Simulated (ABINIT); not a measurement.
# A GW chain in ABINIT: KBr (Pm-3m), part 2 of 2

Wanted: ground state, empty states, screening and self-energy for KBr (Pm-3m).

ABINIT 10.8.3; LDA and many-body steps on it, plane waves. Known limits of the many-body steps: not at the basis limit; no spin-orbit coupling; coarse k mesh.

So far. Step 2 (Ground state): The gap is indirect, with the least direct gap 0.27 eV higher. Step 3 (Bands along the symmetry lines): The gap is 3.473 eV, as in the run before at this level.

**4. Empty states on the mesh, 2×2×2 mesh, 39 bands**

Level of this step: DFT, LDA, plane waves, norm-conserving pseudopotentials (ABINIT).

The sums over transitions need many empty states on a uniform mesh; this step solves for them.

run.abi reads:

```
acell 3*1.0 Angstrom
rprim 
  4.043499000000 0.000000000000 0.000000000000
  0.000000000000 4.043499000000 0.000000000000
  0.000000000000 0.000000000000 4.043499000000
ntypat 2
znucl 19 35
natom 2
typat 1 2
xred 
  0.000000000000 0.000000000000 0.000000000000
  0.500000000000 0.500000000000 0.500000000000
pp_dirpath "pseudos"
pseudos "K.upf, Br.upf"
ecut 32
ngkpt 2 2 2
nshiftk 1
shiftk 0 0 0
kptopt 1
chksymbreak 0
iscf -2
irdden 1
istwfk *1
nband 39
nbdbuf 4
tolwfr 1e-09
nstep 60
prtvol 0
indata_prefix "in"
outdata_prefix "out"
tmpdata_prefix "tmp"
```

Launch:

```sh
$ OMP_NUM_THREADS=1 mpirun -n 4 abinit run.abi > log
```

Numbers of over 12 decimals in the logs are rounded to 6 here.

The log of the run:

```text
.Version 10.8.3 of ABINIT. v10.8.2 released Aug 2026.

 Symmetries : space group Pm -3 m (#221); Bravais cP (primitive cubic)
[... echo of the input left out ...]
== DATASET  1 ==================================================================
-   mpi_nproc: 4, omp_nthreads: 1 (-1 if OMP is not activated)

--- !DatasetInfo
iteration_state: {dtset: 1, }
dimensions: {natom: 2, nkpt: 4, mband: 39, nsppol: 1, nspinor: 1, nspden: 1, mpw: 3900, }
cutoff_energies: {ecut:  32.0, pawecutdg:  -1.0, }
electrons: {nelect:   1.60000000E+01, charge:   0.00000000E+00, occopt:   1.00000000E+00, tsmear:   1.00000000E-02, }

 Real(R)+Recip(G) space primitive vectors, cartesian coordinates (Bohr,Bohr^-1):
 R(1)=  7.6411057  0.0000000  0.0000000  G(1)=  0.1308711  0.0000000  0.0000000
 R(2)=  0.0000000  7.6411057  0.0000000  G(2)=  0.0000000  0.1308711  0.0000000
 R(3)=  0.0000000  0.0000000  7.6411057  G(3)=  0.0000000  0.0000000  0.1308711
 Unit cell volume ucvol=  4.4613739E+02 bohr^3
 Angles (23,13,12)=  9.00000000E+01  9.00000000E+01  9.00000000E+01 degrees

 getcut: wavevector=  0.0000  0.0000  0.0000  ngfft=  40  40  40
         ecut(hartree)=     32.000   => boxcut(ratio)=   2.05572

--- Pseudopotential description ------------------------------------------------
- K Generated using ONCVPSP code by D. R. Hamann
- 19.00000   9.00000  180309                  znucl, zion, pspdat
12 -1012 2 -1 2170                            pspcod,pspxc,lmax,lloc,mmax
     nproj     2     2     2
  pspatm : epsatm=    8.21740868
         --- l  ekb(1:nproj) -->
             0   10.940065    0.829722
             1    4.437415    0.568178
             2   -3.386874   -1.066382
 pspatm: atomic psp has been read  and splines computed

- Br Generated using ONCVPSP code by D. R. Hamann
- 35.00000   7.00000  180309                  znucl, zion, pspdat
12 -1012 2 -1 1084                            pspcod,pspxc,lmax,lloc,mmax
     nproj     2     2     2
  pspatm : epsatm=   10.24179696
         --- l  ekb(1:nproj) -->
[...]
pspatm: atomic psp has been read  and splines computed

--------------------------------------------------------------------------------

================================================================================
 prteigrs : about to open file out_EIG
 Non-SCF case, kpt    1 (  0.00000  0.00000  0.00000), residuals and eigenvalues=
  7.40E-10  6.29E-10  6.39E-11  4.15E-10  8.98E-10  5.63E-11  5.46E-10  9.83E-10
  7.12E-10  6.03E-11  4.96E-10  1.87E-10  2.93E-10  6.25E-10  5.65E-10  9.53E-10
  1.94E-10  5.57E-10  9.72E-10  2.17E-10  3.66E-10  6.36E-10  1.10E-10  3.89E-10
[...]
3.20E-10  8.91E-10  5.28E-10  3.89E-10  6.89E-10  6.94E-10  3.33E-06
 -1.0065E+00 -4.3803E-01 -4.0435E-01 -4.0435E-01 -4.0435E-01  2.4475E-02
  2.4475E-02  2.4475E-02  1.6197E-01  2.3988E-01  2.3988E-01  3.8272E-01
  3.8272E-01  3.8272E-01  4.8103E-01  4.8103E-01  5.4582E-01  5.4582E-01
  5.4582E-01  6.2457E-01  6.2457E-01  6.2457E-01  6.3596E-01  6.3596E-01
  6.3596E-01  7.6634E-01  8.0134E-01  8.0134E-01  8.7976E-01  9.9411E-01
  9.9411E-01  9.9411E-01  1.1057E+00  1.1057E+00  1.1057E+00  1.1175E+00
[...]
prteigrs : prtvol=0 or 1, do not print more k-points.

--- !ResultsGS
iteration_state: {dtset: 1, }
comment   : Summary of ground state results
lattice_vectors:
- [  7.6411057,   0.0000000,   0.0000000, ]
- [  0.0000000,   7.6411057,   0.0000000, ]
- [  0.0000000,   0.0000000,   7.6411057, ]
lattice_lengths: [   7.64111,    7.64111,    7.64111, ]
lattice_angles: [ 90.000,  90.000,  90.000, ] # degrees, (23, 13, 12)
lattice_volume:   4.4613739E+02
convergence: {deltae:  0.000E+00, res2:  0.000E+00, residm:  9.968E-10, diffor:  0.000E+00, }
etotal    :  -4.58274538E+01
entropy   :   0.00000000E+00
fermie    :   3.43260101E-02
cartesian_stress_tensor: null
pressure_GPa: null
xred      :
- [  0.0000E+00,   0.0000E+00,   0.0000E+00,  K]
- [  5.0000E-01,   5.0000E-01,   5.0000E-01, Br]
cartesian_forces: null
force_length_stats: {min: null, max: null, mean: null, }

 Integrated electronic density in atomic spheres:
 ------------------------------------------------
 Atom  Sphere_radius  Integrated_density
[...]
================================================================================

 ----iterations are completed or convergence reached----

 Mean square residual over all n,k,spin=   49.875E-11; max=  99.685E-11
 reduced coordinates (array xred) for    2 atoms
       0.000000000000      0.000000000000      0.000000000000
       0.500000000000      0.500000000000      0.500000000000

 cartesian coordinates (angstrom) at end:
    1      0.000000     0.000000     0.000000
    2      2.021749     2.021749     2.021749
 length scales=  1.889726125908  1.889726125908  1.889726125908 bohr
              =  1.000000000000  1.000000000000  1.000000000000 angstroms
 prteigrs : about to open file out_EIG
 Eigenvalues (hartree) for nkpt=   4  k points:
 kpt#   1, nband= 39, wtk=  0.12500, kpt=  0.0000  0.0000  0.0000 (reduced coord)
[...]
0.54582    0.54582    0.54582    0.62457    0.62457    0.62457    0.63596    0.63596
   0.63596    0.76634    0.80134    0.80134    0.87976    0.99411    0.99411    0.99411
   1.10569    1.10569    1.10569    1.11747    1.11747    1.19457    1.19498
 prteigrs : prtvol=0 or 1, do not print more k-points.

== END DATASET(S) ==============================================================
================================================================================

 -outvars: echo values of variables after computation  --------
            nband          39
             nkpt           4
          spgroup         221
 [... the other variables as echoed above ...]

 Calculation completed.
```

The job ended after 5.2 s (4 MPI ranks of Arm Neoverse V1, shared host; peak memory 0.25 GiB).

Numbers from this step:

```yaml
gap: 3.473 eV
k_of_the_valence_top: 0.5, 0.5, 0
k_of_the_conduction_bottom: 0, 0, 0
least_direct_gap: 3.741 eV
k_points_computed: 4
lowest_point_of_the_top_converged_band_above_the_valence_top: 25.32 eV
```

On this mesh the gap is 3.473 eV.

**5. Screening, 2×2×2 mesh, 35 bands, screening to 87.1 eV**

The RPA dielectric matrix is built and inverted for each q.

This step: RPA screening on LDA, plane waves, norm-conserving pseudopotentials.

run.abi, as its differences from that of step 4:

```diff
@@ -20,10 +20,11 @@
 chksymbreak 0
-iscf -2
-irdden 1
 istwfk *1
-nband 39
-nbdbuf 4
-tolwfr 1e-09
-nstep 60
-prtvol 0
+occopt 1
+irdwfk 1
+optdriver 3
+nband 35
+ecuteps 3.2
+inclvkb 2
+awtr 1
+symchi 1
 indata_prefix "in"
```

The log of the run:

```text
.Version 10.8.3 of ABINIT. v10.8.2 released Aug 2026.

 Symmetries : space group Pm -3 m (#221); Bravais cP (primitive cubic)
[... echo of the input left out ...]
== DATASET  1 ==================================================================
-   mpi_nproc: 4, omp_nthreads: 1 (-1 if OMP is not activated)

--- !DatasetInfo
iteration_state: {dtset: 1, }
dimensions: {natom: 2, nkpt: 4, mband: 35, nsppol: 1, nspinor: 1, nspden: 1, mpw: 3900, }
cutoff_energies: {ecut:  32.0, pawecutdg:  -1.0, }
electrons: {nelect:   1.60000000E+01, charge:   0.00000000E+00, occopt:   1.00000000E+00, tsmear:   1.00000000E-02, }

 SCREENING: Calculation of the susceptibility and dielectric matrices

 Based on a program developped by R.W. Godby, V. Olevano, G. Onida, and L. Reining.
 Incorporated in ABINIT by V. Olevano, G.-M. Rignanese, and M. Torrent.
.Using double precision arithmetic ; gwpc =  8

[... cell and pseudopotentials left out ...]
--------------------------------------------------------------------------------

 ==== K-mesh for the wavefunctions ====
 Number of points in the irreducible wedge :     4
[... list of points left out ...]
 Together with 48 symmetry operations and time-reversal symmetry
 yields     8 points in the full Brillouin Zone.

 ==== Q-mesh for the screening function ====
 Number of points in the irreducible wedge :     4
[... list of points left out ...]
 Together with 48 symmetry operations and time-reversal symmetry
 yields     8 points in the full Brillouin Zone.

 setmesh: FFT mesh size selected  =    25x   25x   25
          total number of points  =        15625

 vcoul_init : cutoff-mode = AUXILIARY_FUNCTION
 q-points for optical limit:   1
     1)      0.000010    0.000020    0.000030

- screening: taking advantage of time-reversal symmetry
- Maximum band index for partially occupied states nbvw = 8
- Remaining bands to be divided among processors   nbcw = 27
- Number of bands treated by each node ~6

 Number of electrons calculated from density =   16.0000; Expected =   16.0000
 average of density, n =  0.035863
 r_s =    1.8811
 omega_plasma =   18.2676 [eV]

 calculating chi0 at frequencies [eV] :
  1    0.000000E+00    0.000000E+00
  2    0.000000E+00    1.826759E+01

--------------------------------------------------------------------------------
  q-point number  1        q = ( 0.000000, 0.000000, 0.000000) [r.l.u.]
--------------------------------------------------------------------------------
[... chi0 elements left out ...]
 For q-point:  0.000010 0.000020 0.000030
  dielectric constant =   3.7604
  dielectric constant without local fields =   4.4117

  Average fulfillment of the sum rule on Im[epsilon] for q-point    1 :     47.87  [%]
[... wings left out ...]
  q-point number  2        q = ( 0.500000, 0.000000, 0.000000) [r.l.u.]
--------------------------------------------------------------------------------
[... chi0 elements left out ...]
  Average fulfillment of the sum rule on Im[epsilon] for q-point    2 :     63.18  [%]

 [... 2 further q-points ...]
```

Elapsed: 2.8 s, on 4 MPI ranks; peak memory 0.1 GiB; 11 s of CPU time.

Numbers from this step:

* ε∞ with local fields, on this mesh, along the program's q direction: 3.760
* the same without local fields: 4.412
* plasma frequency: 18.27 eV
* plane waves in the screening matrix: 123

Local fields lower ε∞ by 15 %. On a Γ-centred mesh this coarse the value itself is usually too large, while a short band sum pulls it down.

**6. Self-energy, 2×2×2 mesh, 35 bands, screening to 87.1 eV**

The self-energy is evaluated for the states that the input lists, and the levels follow from it, in one-shot runs by the linearised quasiparticle equation.

This step: G0W0 on LDA, plane waves, norm-conserving pseudopotentials.

run.abi, as its differences from that of step 5:

```diff
@@ -23,8 +23,17 @@
 irdwfk 1
-optdriver 3
+optdriver 4
 nband 35
+gwcalctyp 0
+ecutsigx 32
+symsigma 1
+nkptgw 2
+kptgw 
+  0.5000000000 0.5000000000 0.0000000000
+  0.0000000000 0.0000000000 0.0000000000
+bdgw 
+  6 10
+  6 11
 ecuteps 3.2
-inclvkb 2
-awtr 1
-symchi 1
+irdscr 1
+ppmodel 1
 indata_prefix "in"
```

The log of the run:

```text
.Version 10.8.3 of ABINIT. v10.8.2 released Aug 2026.

 Symmetries : space group Pm -3 m (#221); Bravais cP (primitive cubic)
[... echo of the input left out ...]
== DATASET  1 ==================================================================
-   mpi_nproc: 4, omp_nthreads: 1 (-1 if OMP is not activated)

--- !DatasetInfo
iteration_state: {dtset: 1, }
dimensions: {natom: 2, nkpt: 4, mband: 35, nsppol: 1, nspinor: 1, nspden: 1, mpw: 3900, }
cutoff_energies: {ecut:  32.0, pawecutdg:  -1.0, }
electrons: {nelect:   1.60000000E+01, charge:   0.00000000E+00, occopt:   1.00000000E+00, tsmear:   1.00000000E-02, }

 SIGMA: Calculation of the GW corrections

 Based on a program developped by R.W. Godby, V. Olevano, G. Onida, and L. Reining.
 Incorporated in ABINIT by V. Olevano, G.-M. Rignanese, and M. Torrent.
.Using double precision arithmetic ; gwpc =  8

[... cell and pseudopotentials left out ...]
--------------------------------------------------------------------------------

 ==== K-mesh for the wavefunctions ====
 Number of points in the irreducible wedge :     4
[... list of points left out ...]
 Together with 48 symmetry operations and time-reversal symmetry
 yields     8 points in the full Brillouin Zone.

 ==== Q-mesh for screening function ====
 Number of points in the irreducible wedge :     4
[... list of points left out ...]
 Together with 48 symmetry operations and time-reversal symmetry
 yields     8 points in the full Brillouin Zone.

 vcoul_init : cutoff-mode = AUXILIARY_FUNCTION
 q-points for optical limit:   1
     1)      0.000010    0.000020    0.000030
 setmesh: FFT mesh size selected  =    40x   40x   40
          total number of points  =        64000

 Number of electrons calculated from density =   16.0000; Expected =   16.0000
 average of density, n =  0.035863
 r_s =    1.8811
 omega_plasma =   18.2676 [eV]

 === KS Band Gaps ===
  >>>> For spin  1
   Minimum direct gap =   3.7415 [eV], located at k-point      :   0.0000  0.0000  0.0000
   Fundamental gap    =   3.4734 [eV], Top of valence bands at :   0.5000  0.5000  0.0000
                                       Bottom of conduction at :   0.0000  0.0000  0.0000
 SIGMA fundamental parameters:
 PLASMON POLE MODEL  1
 number of plane-waves for SigmaX                 3887
 number of plane-waves for SigmaC and W            123
 number of plane-waves for wavefunctions          3887
 number of bands                                    35
 number of independent spin polarizations            1
 number of spinorial components                      1
 number of k-points in IBZ                           4
 number of q-points in IBZ                           4
 number of symmetry operations                      48
 number of k-points in BZ                            8
 number of q-points in BZ                            8
 number of frequencies for dSigma/dE                 9
 frequency step for dSigma/dE [eV]                0.25
 number of omega for Sigma on real axis              0
 max omega for Sigma on real axis  [eV]           0.00
 zcut for avoiding poles [eV]                     0.10

 EPSILON^-1 parameters (SCR file):
 dimension of the eps^-1 matrix on file            123
 dimension of the eps^-1 matrix used               123
 number of plane-waves for wavefunctions          3887
 number of bands                                    35
 number of q-points in IBZ                           4
 number of frequencies                               2
 number of real frequencies                          1
 number of imag frequencies                          1

 matrix elements of self-energy operator (all in [eV])

 Perturbative Calculation

--- !SelfEnergy_ee
iteration_state: {dtset: 1, }
kpoint     : [   0.500,    0.500,    0.000, ]
spin       : 1
KS_gap     :    4.912
QP_gap     :    7.278
Delta_QP_KS:    2.366
data: !SigmaeeData |
     Band     E0 <VxcDFT>   SigX SigC(E0)      Z dSigC/dE  Sig(E)    E-E0       E
        6  -0.485 -11.786 -15.596   2.559   0.790  -0.266 -12.774  -0.988  -1.473
        7  -0.485 -11.786 -15.596   2.559   0.790  -0.266 -12.774  -0.988  -1.473
        8   0.934 -12.877 -16.623   2.710   0.812  -0.231 -13.718  -0.841   0.093
        9   5.846  -7.855  -3.158  -2.902   0.849  -0.177  -6.330   1.525   7.371
       10   7.173  -9.021  -3.831  -2.882   0.844  -0.185  -7.073   1.948   9.121

--- !SelfEnergy_ee
iteration_state: {dtset: 1, }
kpoint     : [   0.000,    0.000,    0.000, ]
spin       : 1
KS_gap     :    3.741
QP_gap     :    5.995
Delta_QP_KS:    2.253
data: !SigmaeeData |
     Band     E0 <VxcDFT>   SigX SigC(E0)      Z dSigC/dE  Sig(E)    E-E0       E
        6   0.666 -12.659 -16.413   2.677   0.812  -0.232 -13.534  -0.875  -0.209
        7   0.666 -12.659 -16.413   2.677   0.812  -0.232 -13.534  -0.875  -0.209
        8   0.666 -12.659 -16.413   2.677   0.812  -0.232 -13.534  -0.875  -0.209
        9   4.407  -7.880  -3.262  -2.992   0.848  -0.180  -6.502   1.379   5.786
       10   6.528  -8.328  -3.363  -2.848   0.849  -0.178  -6.532   1.796   8.324
       11   6.528  -8.328  -3.363  -2.848   0.849  -0.178  -6.532   1.796   8.324

== END DATASET(S) ==============================================================
================================================================================

 -outvars: echo values of variables after computation  --------
           etotal      0.0000000000E+00
            nband          35
             nkpt           4
          spgroup         221
 [... the other variables as echoed above ...]

 Calculation completed.
```

The job ended after 3 s (4 MPI ranks; peak memory 0.13 GiB; 12 s of CPU time).

Numbers from this step:

| Quantity | Value |
| --- | --- |
| G0W0 gap on the points computed | 5.693 eV |
| starting gap on the mesh | 3.473 eV |
| k of the valence top | 0.5, 0.5, 0 |
| k of the conduction bottom | 0, 0, 0 |
| Z at the valence top | 0.812 |
| Z at the conduction bottom | 0.848 |
| least direct G0W0 gap on the computed points | 5.995 eV |

The gap on the mesh goes from 3.47 eV to 5.69 eV, a correction of +2.22 eV.

Limits: finite bands, cutoff and mesh; no spin-orbit coupling; coarse k mesh. v1 is the top filled band, c1 the lowest empty one. Levels before and after the correction, in eV, zero at the valence-band top of each column:

```csv
,conduction bottom,valence top
Kohn-Sham,3.47,0.00
G0W0,5.69,0.00
```

```csv
,level,energy (eV)
Kohn-Sham,(0.5 0.5 0) v3-v2,-1.420
Kohn-Sham,(0.5 0.5 0) v1,0.000
Kohn-Sham,(0.5 0.5 0) c1,4.912
Kohn-Sham,(0.5 0.5 0) c2,6.239
Kohn-Sham,Γ v3-v1,-0.268
Kohn-Sham,Γ c1,3.473
Kohn-Sham,Γ c2-c3,5.593
G0W0,(0.5 0.5 0) v3-v2,-1.566
G0W0,(0.5 0.5 0) v1,0.000
G0W0,(0.5 0.5 0) c1,7.278
G0W0,(0.5 0.5 0) c2,9.028
G0W0,Γ v3-v1,-0.302
G0W0,Γ c1,5.693
G0W0,Γ c2-c3,8.231
```

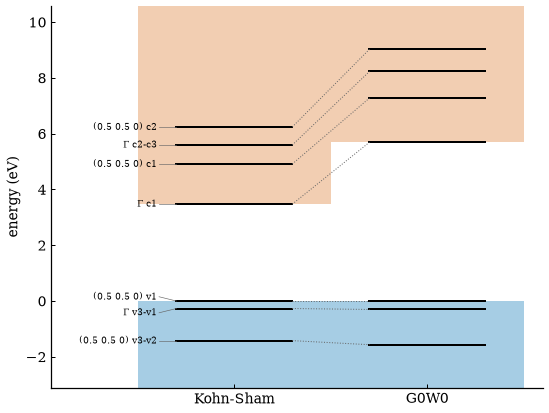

Levels before and after the correction. Shaded: valence and conduction bands.

**7. Where the time went**

Times are wall times on 4 MPI ranks of Arm Neoverse V1, shared host, good to a factor of about two.

```
                          step   time  share  memory (GiB)
                  ground state  9.2 s   25 %          0.29
bands along the symmetry lines   17 s   46 %          0.29
      empty states on the mesh  5.2 s   14 %          0.25
                     screening  2.8 s    8 %           0.1
                   self-energy    3 s    8 %          0.13
```

**8. Summary of results**

```yaml
lda_gap: 3.47 eV, indirect
g0w0_gap_on_the_mesh: 5.69 eV
gw_settings: 2×2×2 mesh, 35 bands, screening to 87.1 eV, Godby-Needs plasmon pole
known_limits: not at the basis limit; no spin-orbit coupling; coarse k mesh
```

In words: G0W0 moves the gap on the mesh from 3.47 eV to 5.69 eV (+2.22 eV), with Z of 0.81 and 0.85 at the edges. Local fields lower the RPA ε∞ on this mesh from 4.41 to 3.76; a Γ-centred mesh this coarse tends to raise both, most where the direct gap is narrow, while a short band sum lowers them. Only 2 of the mesh's irreducible points were corrected, so a valley elsewhere could overtake. The dearest step here is «bands along the symmetry lines». Bands and cutoff are finite, so the gap is not at the basis limit. The miss can reach some tenths of an eV and take either sign; the mesh is an error of its own. In the G0W0 run levels were corrected at 2 k points alone, so a gap called «on the mesh» is the least over those, and an edge elsewhere would be missed. The 2×2×2 mesh is coarse for this cell, which bears on the long-range parts of exchange and screening. The many-body steps are scalar-relativistic: spin-orbit coupling is not in them.

[Paths, hosts, dates, memory and timing lines, banners, echoed tables and standing remarks are left out of the program output.]

[Logs are printed without paths, hosts, clocks, repeated set-up lines and the standing remarks that a program may print on its own settings, such as how far it seeks lower states.]

[Runs of the session that timed out or met a known fault of the program may be left out.]

[Hosts, paths, dates, database ids (printed as entryN), source tags and the programs' standing remarks are cut or masked in the printed files.]

[G0W0 gaps are taken among the corrected bands and points alone; a level outside them can change the order at an edge.]

[Where the unnamed code stands beside ABINIT at settings called matched, ABINIT's density can come from a denser mesh and the files from another edition; pairs whose starting gaps differed by over 0.03 eV were left out, so agreement reads better than it is.]
